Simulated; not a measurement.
## Run report: CBLiO, single-point calculation

System: CBLiO.
Method: RKS r2SCAN-D4/def2-TZVPP.

The geometry comes from this level: PBE0-D4/def2-TZVP.

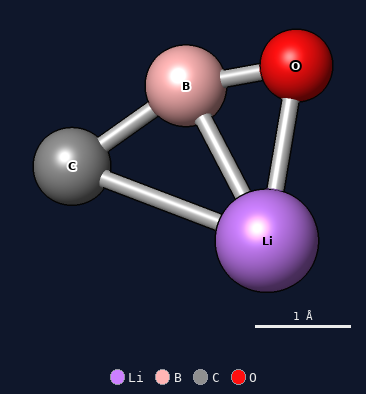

**Figure 1.** The input geometry (ball-and-stick view, seen at a tilt). Sticks mark near contacts. Bond lengths as drawn: B–C 1.49 Å, B–Li 2.00 Å, B–O 1.26 Å, C–Li 2.43 Å and Li–O 1.90 Å.

Results in brief

| quantity | value |
| --- | --- |
| outcome | converged |
| total energy | −3960.7669 eV |
| mean-field energy | −3960.7548 eV |
| dispersion energy | −0.0120 eV |
| SCF solution under orbital rotations | stable |
| hardware | 2 threads of Arm Neoverse V1, 23 GiB of memory available, shared host |
| wall time | 3.2 s (CPU time 6 s) |
| peak memory | 0.12 GiB |

Input
```yaml
crystal:
  periodic: [false, false, false]
  atoms:
    - {symbol: Li, position_ang: [-2.176047, 1.391093, 0.081325]}
    - {symbol: B, position_ang: [-0.963816, 0.222414, 1.156685]}
    - {symbol: C, position_ang: [-0.119446, 0.102519, -0.069143]}
    - {symbol: O, position_ang: [-1.950661, 0.635314, 1.813234]}
basis:
  gaussian: {orbitals: def2-TZVPP}
hamiltonian: {xc: r2scan, dispersion: d4}
```

Command:
```bash
dft run in.yaml --threads 2 --pin off --events-out ev --progress --plain --max-ram 4352MiB
```

Output
```
Functional definition: r2SCAN
  name "r2SCAN"
  cite "Furness, Kaplan, Ning, Perdew & Sun, J. Phys. Chem. Lett. 11, 8208 (2020) doi:10.1021/acs.jpclett.0c02405"
  cite "Furness, Kaplan, Ning, Perdew & Sun, J. Phys. Chem. Lett. 11, 9248 (2020) doi:10.1021/acs.jpclett.0c03077"
  parent r2scan
  parameter k0 = 0.174
  parameter k1 = 0.065
  parameter a1 = 4.9479
  exchange = r2scan_x(k0 = k0, k1 = k1, a1 = a1)
  correlation = r2scan_c
645 factors; their error is unknown
mean field evaluation 1: about -3954.0927 eV, gradient 5.9e1 eV
mean field evaluation 2: about -3919.1100 eV, gradient 1.3e2 eV
mean field evaluation 4: about -3960.2118 eV, gradient 1.4e1 eV
mean field evaluation 8: about -3960.7623 eV, gradient 2.0e-1 eV
mean field evaluation 16: about -3960.7548 eV, gradient 1.6e-4 eV
mean field -3960.75481411 eV, -145.5550547227 hartree, gradient 1.7e-5 eV, S^2 0.000000; 3 other end points of the search recorded, 0 dependent functions left out
reference -3960.75482860 eV, -145.5550552551 hartree; 11, 11 occupied and 101, 101 virtual orbitals, 645 factors
Total energy: -3960.76686841 eV, -145.5554977100 hartree
```
